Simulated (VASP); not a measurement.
# Bands of MgTe along high-symmetry lines

MgTe, hexagonal, space group P6₃mc (No. 186), with a = 4.520 Å and c = 7.330 Å. These bands were computed with PBE in VASP (a plane-wave cutoff of 350 eV and 6 × 6 × 4 k-points). Dots are the computed points. Zero is the top of the valence band.

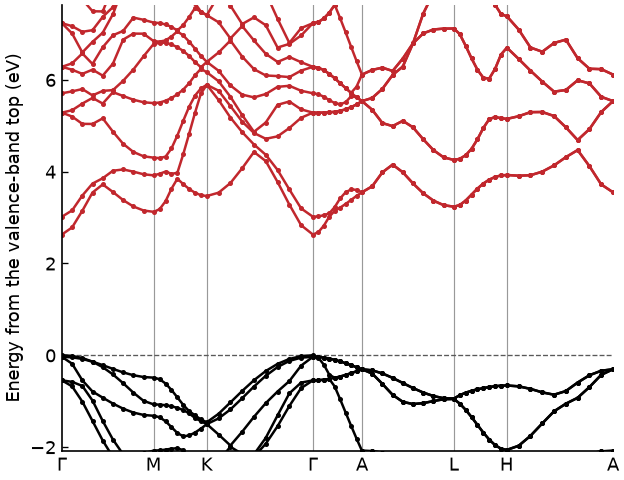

**Where on the path does the valence band peak?** At Γ.

**Where is the bottom of the conduction band?** At Γ.

**Is the gap on this path direct, and how large is it?** Direct, 2.63 eV.

PBE as a rule gives too small a gap, so the measured one is probably larger. No spin–orbit coupling is included, which for Te changes the bands noticeably.

Run time: 15 s on 8 MPI ranks of Intel Xeon Platinum 8488C (Sapphire Rapids), shared host (VASP, SCF and bands, PBE, MgTe, 4 atoms, k-mesh 6×6×4, cutoff 350 eV).
